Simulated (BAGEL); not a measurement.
# C3H4 (cyclopropene): a chain of runs

Aim: the energy (HF/def2-SV(P)), then a single-point energy (CASPT2(2,2)/def2-SV(P)) of C3H4 (cyclopropene). 

The calculation is run with BAGEL 1.2.2.

4 further runs of the same task are left out: 2 that didn't finish, 2 set aside as unsound or not needed.

**The experiment to reproduce.**

From NIST CCCBDB, for the gas: dipole moment 0.45 D.

The runs below are set against these values where they give the same quantity.

### Step 1. The system as given

C3H4 has 7 atoms, charge 0, and is taken as a singlet. SMILES: `C1=CC1`. The coordinates come from a PBE0-D4/def2-TZVP relaxation.

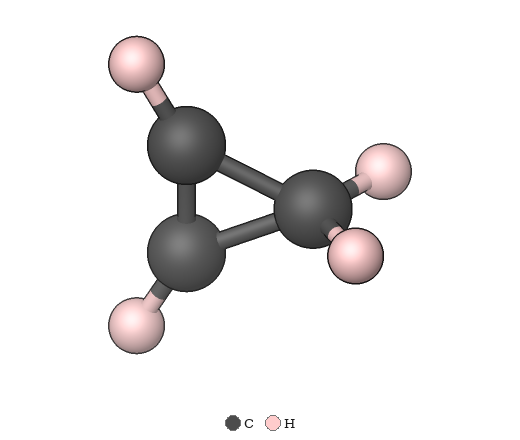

Viewed from a chosen angle; carbon dark grey, hydrogen pink.

### Step 2. A single-point energy at HF/def2-SV(P) (density fitting with svp-jkfit) (run 1)

input.json

```json
{ "bagel": [

{
  "title": "molecule",
  "basis": "def2-sv_p_.json",
  "df_basis": "svp-jkfit",
  "geometry": [
    { "atom": "C", "xyz": [ -1.42790163, -0.47223311, -0.71455269 ] },
    { "atom": "C", "xyz": [  0.41926976,  1.06258733, -1.20985936 ] },
    { "atom": "C", "xyz": [  0.63643330, -0.37440766,  1.21719527 ] },
    { "atom": "H", "xyz": [ -3.20901763, -1.31297793, -1.21914169 ] },
    { "atom": "H", "xyz": [  1.29874074,  2.43256507, -2.42785587 ] },
    { "atom": "H", "xyz": [  0.31668975,  0.58962668,  3.01203069 ] },
    { "atom": "H", "xyz": [  1.97466176, -1.93625874,  1.36817494 ] }
  ]
},
{ "title": "hf" },
{ "title": "print", "file": "orbitals.molden", "orbitals": true }

]}
```

The basis set def2-SV(P) is read from a file made from the Basis Set Exchange's data (not shown).

Command:

```console
$ BAGEL_NUM_THREADS=1 BAGEL input.json > input.out
```

Standard output:

```text
* using 1 threads per process

  ===============================================================
  ===============================================================

  *** Geometry ***

  { "atom" : "C", "xyz" : [     -1.427902,     -0.472233,     -0.714553 ] },
  { "atom" : "C", "xyz" : [      0.419270,      1.062587,     -1.209859 ] },
  { "atom" : "C", "xyz" : [      0.636433,     -0.374408,      1.217195 ] },
  { "atom" : "H", "xyz" : [     -3.209018,     -1.312978,     -1.219142 ] },
  { "atom" : "H", "xyz" : [      1.298741,      2.432565,     -2.427856 ] },
  { "atom" : "H", "xyz" : [      0.316690,      0.589627,      3.012031 ] },
  { "atom" : "H", "xyz" : [      1.974662,     -1.936259,      1.368175 ] },

  Number of auxiliary basis functions:      297

  Since a DF basis is specified, we compute 2- and 3-index integrals:
    o Being stored without compression. Storage requirement is 0.006 GB

  Number of basis functions:       50
  Number of electrons      :       22

    * METHOD: MOLECULE                             0.06

  *** RHF ***

  === Nuclear Repulsion ===
    63.9941217350

      * DIIS with orbital gradients will be used.

  === RHF iteration (def2-sv_p_.json) ===
      0       -115.63194794          0.02077030           0.01
      1       -115.71489805          0.00923894           0.01
      2       -115.72781147          0.00173193           0.01
      3       -115.72854613          0.00021845           0.01
      4       -115.72855600          0.00006422           0.01
      5       -115.72855721          0.00001315           0.01
      6       -115.72855727          0.00000258           0.01
      7       -115.72855728          0.00000078           0.01
      8       -115.72855728          0.00000012           0.01
      9       -115.72855728          0.00000004           0.01
     10       -115.72855728          0.00000001           0.01
    * SCF iteration converged.

    * Permanent dipole moment:
           (    0.091575,    -0.053751,     0.174954) a.u.

    * METHOD: HF                                   0.14

    * METHOD: PRINT                                0.01

  ===============================================================
```

Wall time 0.44 s (1 thread of Arm Neoverse V2, shared host).

### Step 3. The energy at CASPT2(2,2)/def2-SV(P) (density fitting with svp-jkfit) (run 2)

calc.json

```json
{ "bagel": [

{
  "title": "molecule",
  "basis": "def2-sv_p_.json",
  "df_basis": "svp-jkfit",
  "geometry": [
    { "atom": "C", "xyz": [ -1.42790163, -0.47223311, -0.71455269 ] },
    { "atom": "C", "xyz": [  0.41926976,  1.06258733, -1.20985936 ] },
    { "atom": "C", "xyz": [  0.63643330, -0.37440766,  1.21719527 ] },
    { "atom": "H", "xyz": [ -3.20901763, -1.31297793, -1.21914169 ] },
    { "atom": "H", "xyz": [  1.29874074,  2.43256507, -2.42785587 ] },
    { "atom": "H", "xyz": [  0.31668975,  0.58962668,  3.01203069 ] },
    { "atom": "H", "xyz": [  1.97466176, -1.93625874,  1.36817494 ] }
  ]
},
{
  "title": "hf"
},
{
  "title": "casscf",
  "nstate": 1,
  "nact": 2,
  "nclosed": 10,
  "active": [11, 12],
  "maxiter": 200,
  "natocc": true
},
{
  "title": "print",
  "file": "orbitals.molden",
  "orbitals": true
},
{
  "title": "smith",
  "method": "caspt2",
  "ms": true,
  "xms": true,
  "sssr": true,
  "shift": 0.2,
  "ncore": 3
}

]}
```

The basis set def2-SV(P) is read from a file made from the Basis Set Exchange's data (not shown).

Command:

```console
$ BAGEL_NUM_THREADS=1 BAGEL calc.json > calc.out
```

Standard output:

```text
* using 1 threads per process

  ===============================================================
  ===============================================================

  *** Geometry ***

  { "atom" : "C", "xyz" : [     -1.427902,     -0.472233,     -0.714553 ] },
  { "atom" : "C", "xyz" : [      0.419270,      1.062587,     -1.209859 ] },
  { "atom" : "C", "xyz" : [      0.636433,     -0.374408,      1.217195 ] },
  { "atom" : "H", "xyz" : [     -3.209018,     -1.312978,     -1.219142 ] },
  { "atom" : "H", "xyz" : [      1.298741,      2.432565,     -2.427856 ] },
  { "atom" : "H", "xyz" : [      0.316690,      0.589627,      3.012031 ] },
  { "atom" : "H", "xyz" : [      1.974662,     -1.936259,      1.368175 ] },

  Number of auxiliary basis functions:      297

  Since a DF basis is specified, we compute 2- and 3-index integrals:
    o Being stored without compression. Storage requirement is 0.006 GB

  Number of basis functions:       50
  Number of electrons      :       22

    * METHOD: MOLECULE                             0.06

  *** RHF ***

  === Nuclear Repulsion ===
    63.9941217350

      * DIIS with orbital gradients will be used.

  === RHF iteration (def2-sv_p_.json) ===
      0       -115.63194794          0.02077030           0.01
      1       -115.71489805          0.00923894           0.01
      2       -115.72781147          0.00173193           0.01
      3       -115.72854613          0.00021845           0.01
      4       -115.72855600          0.00006422           0.01
      5       -115.72855721          0.00001315           0.01
      6       -115.72855727          0.00000258           0.01
      7       -115.72855728          0.00000078           0.01
      8       -115.72855728          0.00000012           0.01
      9       -115.72855728          0.00000004           0.01
     10       -115.72855728          0.00000001           0.01
    * SCF iteration converged.

    * Permanent dipole moment:
           (    0.091575,    -0.053751,     0.174954) a.u.

    * METHOD: HF                                   0.13

  ---------------------------
      CASSCF calculation
  ---------------------------

    ==== Active orbitals : =====
         Orbital 11
         Orbital 12
    ============================

    * nstate   :      1
    * nclosed  :     10
    * nact     :      2
    * nvirt    :     38
  === CASSCF iteration (def2-sv_p_.json) ===

    * Using the second-order algorithm

      0  0      -115.73998556     2.48e-03      0.00

      1  0      -115.75462027     1.30e-03      0.04

      2  0      -115.75609916     3.71e-04      0.04

      3  0      -115.75614157     5.44e-05      0.06

      4  0      -115.75614226     6.80e-06      0.04

      5  0      -115.75614227     8.25e-07      0.04

      6  0      -115.75614227     9.99e-08      0.04

      7  0      -115.75614227     1.21e-08      0.04

      8  0      -115.75614227     1.47e-09      0.03

    * Second-order optimization converged. *

     guess   0:   closed 1.                   open ..

  === FCI iteration ===

      0  0      -115.72774129     6.85e-02      0.00
      1  0      -115.75614227     6.67e-10      0.00
      2  0 *    -115.75614227     1.14e-16      0.00

     * ci vector, state   0, <S^2> = 0.0000
       2.     0.9791603185
       .2    -0.2030888245

    * METHOD: CASSCF                               0.38

    * METHOD: PRINT                                0.00

  === SMITH program ===

    * freezing 3 orbitals

    * Approximate memory requirement for SMITH calulation per MPI process:
      o Storage requirement for T-amplitude, lambda, and residual is 0.00 GB
      o Storage requirement for MO integrals is 0.00 GB
    * Calculating and saving rdm4f

    * Zeroth order energy : state  0       -0.7003619202

    * CASPT2 iteration is performed using redundant basis

      ---- iteration ----

        0    -0.32490432     0.00429387      0.01
        1    -0.32540468     0.00041024      0.01
        2    -0.32541009     0.00003646      0.01
        3    -0.32541015     0.00000505      0.01
        4    -0.32541015     0.00000071      0.01

      -------------------

    * CASPT2 energy : state  0     -116.1027618683
        w/o shift correction       -116.0815524246
        reference weight              0.9041205324

    * METHOD: SMITH                                0.10

  ===============================================================
```

Run time: 0.88 s. Hardware: 1 thread of Arm Neoverse V2, shared host.

### Step 4. Outcome

| quantity | value |
| --- | --- |
| run 1, HF/def2-SV(P): total energy | -115.72856 Eh |
| run 1, HF/def2-SV(P): dipole moment | 0.52 D |
| run 1, HF/def2-SV(P): HOMO energy | -9.76 eV |
| run 1, HF/def2-SV(P): LUMO energy | 4.45 eV |
| run 1, HF/def2-SV(P): HOMO–LUMO gap | 14.21 eV |
| run 2, CASPT2(2,2)/def2-SV(P): total energy | -116.10276 Eh |

What this shows: At HF/def2-SV(P): The measured dipole moment is 0.45 D (NIST CCCBDB); the computed value is 0.07 D (16 %) too high.
